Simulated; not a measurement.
# How the valence spectrum of TlI changes with photon energy

TlI (space group Cmcm, No. 63), a = 4.570 Å, b = 12.920 Å and c = 5.240 Å. Computed with LDA (a plane-wave cutoff of 420 eV and 6 × 6 × 6 k-points); the density of states was taken on 10 × 10 × 8 k-points. Each shell's density of states is weighted with its atomic cross section and its angular factor (unpolarised light, analyser at 60°) and broadened (Gaussian of 0.45 eV, Lorentzian of 0.2 eV growing by 0.03 eV per eV of depth).

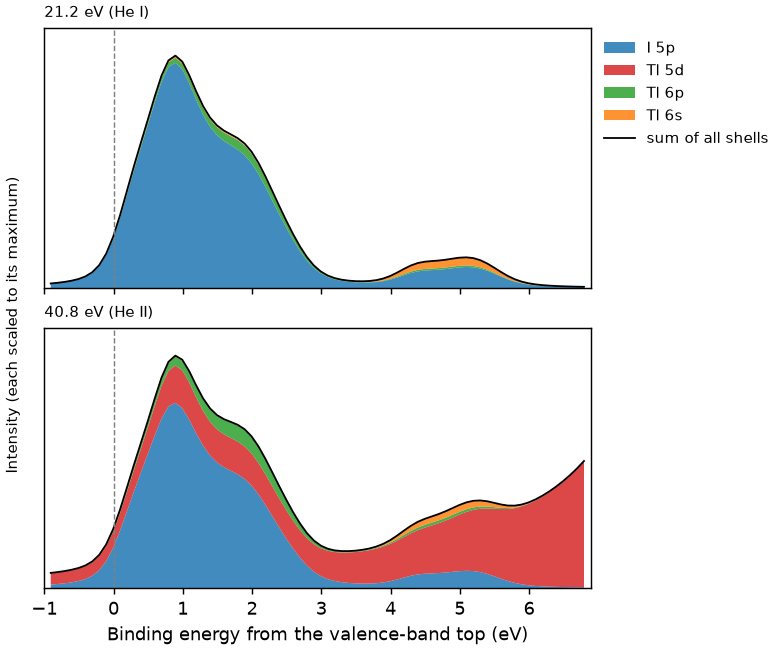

At 21.2 eV the plotted intensity is almost purely I 5p (92 %). At 40.8 eV the plotted intensity is a mix of I 5p (48 %) and Tl 5d (45 %). The share of Tl 5d grows the most on going to the higher photon energy. Between 21.2 and 40.8 eV the cross section per electron falls by a factor of 9.9 for I 5p and of 5.7 for Tl 6p. Another strong line lies outside the plot: Tl 5d at 10.0 eV (with 40.8 eV photons). Measured levels of such inner shells lie deeper. Spin–orbit coupling, left out here, splits the Tl 5d line. With the lifetime broadening chosen here, its tail reaches into the plot and counts in the shares. Deeper filled states (mostly I 5s, near 11.6 eV) aren't shown.

Measured spectra hold satellites and a background too, and their peaks are shifted by self-energy effects. Spin–orbit coupling is left out. It splits the 6p states of Tl by over 1 eV, so the real states there look different. The Tl 5d level splits in two as well.

Run time: 16 s on 4 threads of Intel Xeon Platinum 8488C (Sapphire Rapids), shared host (SCF, fields at the nuclei and DOS, LDA, TlI, 4 atoms, k-mesh 6×6×6, cutoff 420 eV, dense mesh 10×10×8).
